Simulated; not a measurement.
## Electronic structure of Al in real space

```
CELL_PARAMETERS angstrom
3.99052 0.00000 0.00000
0.00000 3.99052 0.00000
0.00000 0.00000 3.99052
ATOMIC_POSITIONS crystal
Al 0.50000 0.00000 0.50000
Al 0.00000 0.00000 0.00000
Al 0.00000 0.50000 0.50000
Al 0.50000 0.50000 0.00000
```

Space group Fm-3m; computed without spin polarisation.

Computed with DFT, r2SCAN, PAW with the program's default frozen-core files, scalar-relativistic; relaxation of cell and atoms.

Core electrons are frozen (PAW), and the valence fields are smoothed inside the atomic spheres.

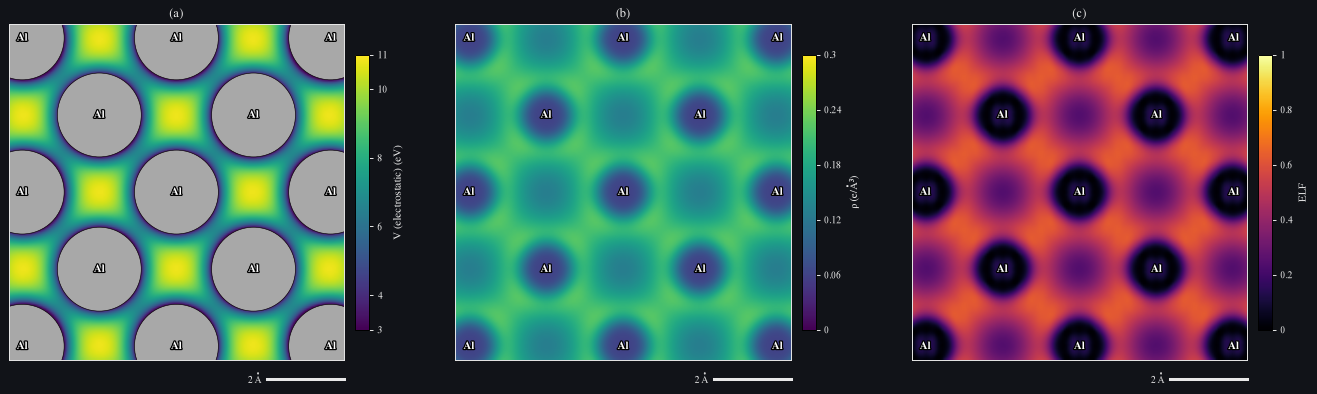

Figure 1. (a) electrostatic potential energy of an electron; (b) valence pseudo-density; (c) ELF on the (001) plane of the conventional cell. Grey discs cover the atomic cores in the potential map.

> What does the map show?

The plane passes through Al nuclei.
Al–Al (2.82 Å): ρ at the midpoint is about 0.21 e/Å³; the ELF peaks at about 0.65 between the atoms.
Between the atoms the lowest density in this plane is 0.13 e/Å³.
Outside the cores the potential energy rises away from the atoms and is highest about 2.0 Å from the nearest atoms; its zero is arbitrary.

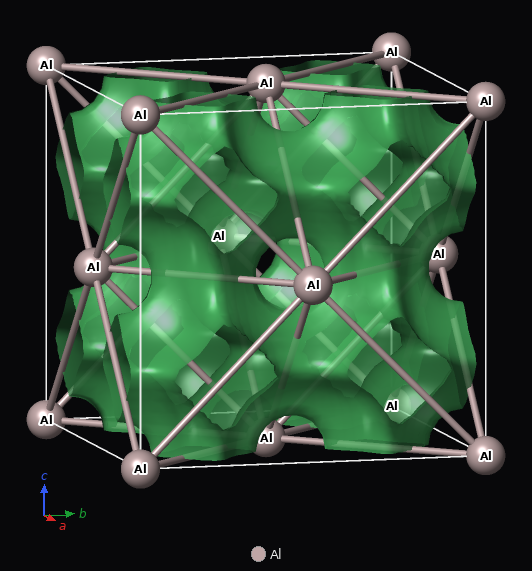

Figure 2. Isosurface of the electron localisation function at 0.55 (green), seen slightly off an axis. Core shells and regions of very low density are left out. Sticks mark near contacts.

> Identify the bonds, lone pairs and shells in this picture.

The ELF exceeds this value in one network that runs through the whole crystal, counted in one cell of 4 atoms. Regions shared between cells count once. There are no localised bonds or lone pairs at this value.

> Does the calculation make it a metal, or give it a gap?

It is gapless in this calculation (a metal or semimetal).

Cost: a run of the r2SCAN relaxation behind this took 8.8 s of wall time on one thread of Arm Neoverse V1, with a peak memory of 0.33 GiB. The command was `dft run input.yaml --threads 1 --pin off --max-ram 3072MiB --backend cpu --events-out ev --progress --plain --runs-dir out`. The host was shared, so the time is rough. The program was a development build.
